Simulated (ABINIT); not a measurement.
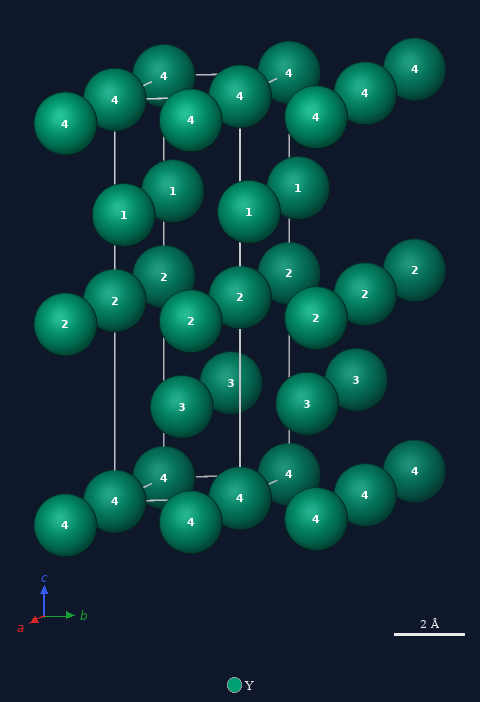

Figure 1. The input geometry (spheres-only view of the cell of the calculation, repeated 2 × 2 × 1, seen slightly off an axis; atoms are numbered from 1 in the order of the input). An atom can appear more than once, as a periodic image.

Y: positron calculation (part 1 of 2)

System: Y (4 atoms in the cell).
Method: Kohn-Sham DFT of a periodic cell, PBEsol, JTH PAW PBE v2.0, no spin polarisation (ABINIT 10.8.3).

The structure derives from a Materials Project entry.

Input file
```
# Datasets
ndtset 2

# Pseudopotentials
pp_dirpath "./"
pseudos "Y.GGA_PBE-JTH.xml"

# Structure
acell 3.6425441402 3.6425441402 11.84413035 Angstrom
rprim
     1.0000000000     0.0000000000     0.0000000000
    -0.5000000000     0.8660254038     0.0000000000
     0.0000000000     0.0000000000     1.0000000000
ntypat 1
znucl 39
natom 4
typat 1 1 1 1
xred
            2/3            1/3            3/4
            0.0            0.0            1/2
            1/3            2/3            1/4
            0.0            0.0            0.0

# Plane-wave basis
ecut 326.536635 eV
pawecutdg 24.0

# Exchange and correlation
ixc -116133

# SCF cycle
nstep 80

# Output
iomode 3
prteig 0
prtebands 0
prtwf 0

# Dataset 1: electrons
kptopt1 1
ngkpt1 6 6 2
nshiftk1 1
shiftk1 0.0 0.0 0.0
nband1 27
occopt1 4
tsmear1 0.1 eV
tolvrs1 1.0e-10
prtden1 1

# Dataset 2: positron in the electrons' density
positron2 1
ixcpositron2 11
getden2 1
kptopt2 0
nkpt2 1
kpt2 0.0 0.0 0.0
nband2 1
occopt2 2
occ2 1.0
posocc2 1.0
toldfe2 1.0e-7
nline2 10
nnsclo2 2
optforces2 0
optstress2 0
prtden2 0
```

Machine: 1 thread of Intel Xeon @ 2.50GHz (Skylake/Cascade Lake), 32 GiB of memory available, shared host.

Run as:
```bash
abinit run.abi > log 2>&1
```

Output
```
.Version 10.8.3 of ABINIT
 DATASET    1 : space group P6_3/m m c (#194); Bravais hP (primitive hexag.)
================================================================================
 Values of the parameters that define the memory need for DATASET  1.
     intxc =       0    ionmov =       0      iscf =      17    lmnmax =      18
     lnmax =       6     mgfft =      72  mpssoang =       3    mqgrid =    4936
     natom =       4  nloc_mem =       2    nspden =       1   nspinor =       1
    nsppol =       1      nsym =      24    n1xccc =       1    ntypat =       1
    occopt =       4   xclevel =       2
       mpw =        1837          nfft =       41472          nkpt =          14
 PAW method is used; the additional fine FFT grid is defined by:
   mgfftf=       100    nfftf =    102400
================================================================================
================================================================================

 DATASET    2 : space group P6_3/m m c (#194); Bravais hP (primitive hexag.)
================================================================================
 Values of the parameters that define the memory need for DATASET  2.
     intxc =       0    ionmov =       0      iscf =      17    lmnmax =      18
     lnmax =       6     mgfft =      72  mpssoang =       3    mqgrid =    4936
     natom =       4  nloc_mem =       2    nspden =       1   nspinor =       1
    nsppol =       1      nsym =      24    n1xccc =       1    ntypat =       1
    occopt =       2   xclevel =       2
       mpw =         936          nfft =       41472          nkpt =           1
 PAW method is used; the additional fine FFT grid is defined by:
   mgfftf=       100    nfftf =    102400
================================================================================
================================================================================

--------------------------------------------------------------------------------
------------- Echo of variables that govern the present computation ------------
--------------------------------------------------------------------------------
 -outvars: echo values of preprocessed input variables --------
            acell      6.8834108265E+00  6.8834108265E+00  2.2382162561E+01 Bohr
              amu      8.89058500E+01
             ecut      1.20000000E+01 Hartree
           getden1          0
           getden2          1
              ixc     -116133
      ixcpositron1          1
      ixcpositron2         11
           jdtset        1    2
           kptopt1          1
           kptopt2          0
         kptrlatt        6    0    0      0    6    0      0    0    2
          kptrlen1     4.13004650E+01
          kptrlen2     3.00000000E+01
            natom           4
            nband1         27
            nband2          1
           ndtset           2
            ngfft          24      24      72
          ngfftdg          32      32     100
             nkpt1         14
             nkpt2          1
            nline1          4
            nline2         10
           nnsclo1          0
           nnsclo2          2
            nstep          80
             nsym          24
           ntypat           1
           occopt1          4
           occopt2          2
        optforces1          2
        optforces2          0
        optstress1          1
        optstress2          0
        pawecutdg      2.40000000E+01 Hartree
         positron1          0
         positron2          1
           prtden1          1
           prtden2          0
        prtebands           0
           prteig           0
            prtwf           0
            rprim      1.0000000000E+00  0.0000000000E+00  0.0000000000E+00
                      -5.0000000000E-01  8.6602540380E-01  0.0000000000E+00
                       0.0000000000E+00  0.0000000000E+00  1.0000000000E+00
           shiftk1     0.00000000E+00  0.00000000E+00  0.00000000E+00
           shiftk2     5.00000000E-01  5.00000000E-01  5.00000000E-01
          spgroup         194
           toldfe1     0.00000000E+00 Hartree
           toldfe2     1.00000000E-07 Hartree
           tolvrs1     1.00000000E-10
           tolvrs2     0.00000000E+00
           tsmear1     3.67493222E-03 Hartree
           tsmear2     1.00000000E-02 Hartree
            typat      1  1  1  1
           useylm           1
           xangst      1.8212720701E+00  1.0515119200E+00  8.8830977625E+00
                       0.0000000000E+00  0.0000000000E+00  5.9220651750E+00
                      -2.6960242484E-16  2.1030238399E+00  2.9610325875E+00
                       0.0000000000E+00  0.0000000000E+00  0.0000000000E+00
            xcart      3.4417054133E+00  1.9870695468E+00  1.6786621921E+01
                       0.0000000000E+00  0.0000000000E+00  1.1191081281E+01
                      -5.0947474584E-16  3.9741390937E+00  5.5955406403E+00
                       0.0000000000E+00  0.0000000000E+00  0.0000000000E+00
             xred      6.6666666667E-01  3.3333333333E-01  7.5000000000E-01
                       0.0000000000E+00  0.0000000000E+00  5.0000000000E-01
                       3.3333333333E-01  6.6666666667E-01  2.5000000000E-01
                       0.0000000000E+00  0.0000000000E+00  0.0000000000E+00
            znucl       39.00000

================================================================================

 chkinp: Checking input parameters for consistency, jdtset=   1.

 chkinp: Checking input parameters for consistency, jdtset=   2.

================================================================================
== DATASET  1 ==================================================================

--- !DatasetInfo
iteration_state: {dtset: 1, }
dimensions: {natom: 4, nkpt: 14, mband: 27, nsppol: 1, nspinor: 1, nspden: 1, mpw: 1837, }
cutoff_energies: {ecut:  12.0, pawecutdg:  24.0, }
electrons: {nelect:   4.40000000E+01, charge:   0.00000000E+00, occopt:   4.00000000E+00, tsmear:   3.67493222E-03, }
meta: {optdriver: 0, ionmov: 0, optcell: 0, iscf: 17, paral_kgb: 0, }
...

 Real(R)+Recip(G) space primitive vectors, cartesian coordinates (Bohr,Bohr^-1):
 R(1)=  6.8834108  0.0000000  0.0000000  G(1)=  0.1452768  0.0838756  0.0000000
 R(2)= -3.4417054  5.9612086  0.0000000  G(2)=  0.0000000  0.1677512  0.0000000
 R(3)=  0.0000000  0.0000000 22.3821626  G(3)=  0.0000000  0.0000000  0.0446784
 Unit cell volume ucvol=  9.1841731E+02 bohr^3
 Angles (23,13,12)=  9.00000000E+01  9.00000000E+01  1.20000000E+02 degrees

 Coarse grid specifications (used for wave-functions):

 getcut: wavevector=  0.0000  0.0000  0.0000  ngfft=  24  24  72
         ecut(hartree)=     12.000   => boxcut(ratio)=   2.06288

 Fine grid specifications (used for densities):

 getcut: wavevector=  0.0000  0.0000  0.0000  ngfft=  32  32 100
         ecut(hartree)=     24.000   => boxcut(ratio)=   2.02594

--- Pseudopotential description ------------------------------------------------
- pspini: atom type   1  psp file is ./Y.GGA_PBE-JTH.xml
 Pseudopotential format is: paw10
 basis_size (lnmax)=  6 (lmn_size= 18), orbitals=   0   0   1   1   2   2
 Spheres core radius: rc_sph= 2.22006614
 Shapefunction is BESSEL type: shapef(r,l)=aa(1,l)*jl(q(1,l)*r)+aa(2,l)*jl(q(2,l)*r)
 Radius for shape functions =  1.86063522
 Compensation charge density is not taken into account in XC energy/potential

   2.65463703E+03                                ecore*ucvol(ha*bohr**3)
--------------------------------------------------------------------------------

================================================================================

--- !BeginCycle
iteration_state: {dtset: 1, }
solver: {iscf: 17, nstep: 80, nline: 4, wfoptalg: 10, }
tolerances: {tolvrs: 1.00E-10, }
...

     iter   Etot(hartree)      deltaE(h)  residm     nres2
 ETOT  1  -154.41556605824    -1.544E+02 1.797E-01 1.099E+00
 ETOT  2  -154.79093256086    -3.754E-01 1.279E-02 3.008E-01
 ETOT  3  -154.79125957133    -3.270E-04 1.218E-03 9.977E-02
 ETOT  4  -154.79116040049     9.917E-05 9.107E-04 2.116E-03
 ETOT  5  -154.79116704319    -6.643E-06 4.030E-04 3.144E-04
 ETOT  6  -154.79116479112     2.252E-06 4.481E-04 5.977E-06
 ETOT  7  -154.79116492265    -1.315E-07 1.102E-04 2.059E-06
 ETOT  8  -154.79116492996    -7.306E-09 2.022E-04 4.984E-07
 ETOT  9  -154.79116493229    -2.334E-09 8.793E-05 9.526E-09
 ETOT 10  -154.79116493241    -1.220E-10 2.235E-04 1.178E-09
 ETOT 11  -154.79116493242    -1.140E-11 1.097E-04 1.378E-10
 ETOT 12  -154.79116493243    -3.638E-12 2.321E-04 1.097E-11

 At SCF step   12       nres2   =  1.10E-11 < tolvrs=  1.00E-10 =>converged.

 Cartesian components of stress tensor (hartree/bohr^3)
  sigma(1 1)=  1.45234716E-04  sigma(3 2)=  0.00000000E+00
  sigma(2 2)=  1.45234716E-04  sigma(3 1)=  0.00000000E+00
  sigma(3 3)=  1.84215797E-04  sigma(2 1)=  0.00000000E+00

--- !ResultsGS
iteration_state: {dtset: 1, }
comment   : Summary of ground state results
lattice_vectors:
- [  6.8834108,   0.0000000,   0.0000000, ]
- [ -3.4417054,   5.9612086,   0.0000000, ]
- [  0.0000000,   0.0000000,  22.3821626, ]
lattice_lengths: [   6.88341,    6.88341,   22.38216, ]
lattice_angles: [ 90.000,  90.000, 120.000, ] # degrees, (23, 13, 12)
lattice_volume:   9.1841731E+02
convergence: {deltae: -3.638E-12, res2:  1.097E-11, residm:  2.321E-04, diffor: null, }
etotal    :  -1.54791165E+02
entropy   :   0.00000000E+00
fermie    :   2.62505912E-01
cartesian_stress_tensor: # hartree/bohr^3
- [  1.45234716E-04,   0.00000000E+00,   0.00000000E+00, ]
- [  0.00000000E+00,   1.45234716E-04,   0.00000000E+00, ]
- [  0.00000000E+00,   0.00000000E+00,   1.84215797E-04, ]
pressure_GPa:  -4.6552E+00
xred      :
- [  6.6667E-01,   3.3333E-01,   7.5000E-01,  Y]
- [  0.0000E+00,   0.0000E+00,   5.0000E-01,  Y]
- [  3.3333E-01,   6.6667E-01,   2.5000E-01,  Y]
- [  0.0000E+00,   0.0000E+00,   0.0000E+00,  Y]
cartesian_forces: # hartree/bohr
- [  3.42281556E-29,   8.75158115E-29,  -0.00000000E+00, ]
- [ -4.88973652E-30,  -2.82309070E-30,  -0.00000000E+00, ]
- [ -2.44486826E-29,  -8.18696302E-29,  -0.00000000E+00, ]
- [ -4.88973652E-30,  -2.82309070E-30,  -0.00000000E+00, ]
force_length_stats: {min:   5.64618139E-30, max:   9.39711866E-29, mean:   4.76764445E-29, }
...

 Integrated electronic density in atomic spheres:
 ------------------------------------------------
 Atom  Sphere_radius  Integrated_density
    1        2.22007          8.03995136
    2        2.22007          8.03967408
    3        2.22007          8.03995136
    4        2.22007          8.03967408

================================================================================

 ----iterations are completed or convergence reached----

 Mean square residual over all n,k,spin=   15.564E-07; max=  23.212E-05
 reduced coordinates (array xred) for    4 atoms
       0.666666666667      0.333333333333      0.750000000000
       0.000000000000      0.000000000000      0.500000000000
       0.333333333333      0.666666666667      0.250000000000
       0.000000000000      0.000000000000      0.000000000000
 rms dE/dt=  1.8639E-28; max dE/dt=  4.0390E-28; dE/dt below (all hartree)
    1      -0.000000000000     -0.000000000000      0.000000000000
    2       0.000000000000      0.000000000000      0.000000000000
    3       0.000000000000      0.000000000000      0.000000000000
    4       0.000000000000      0.000000000000      0.000000000000
```
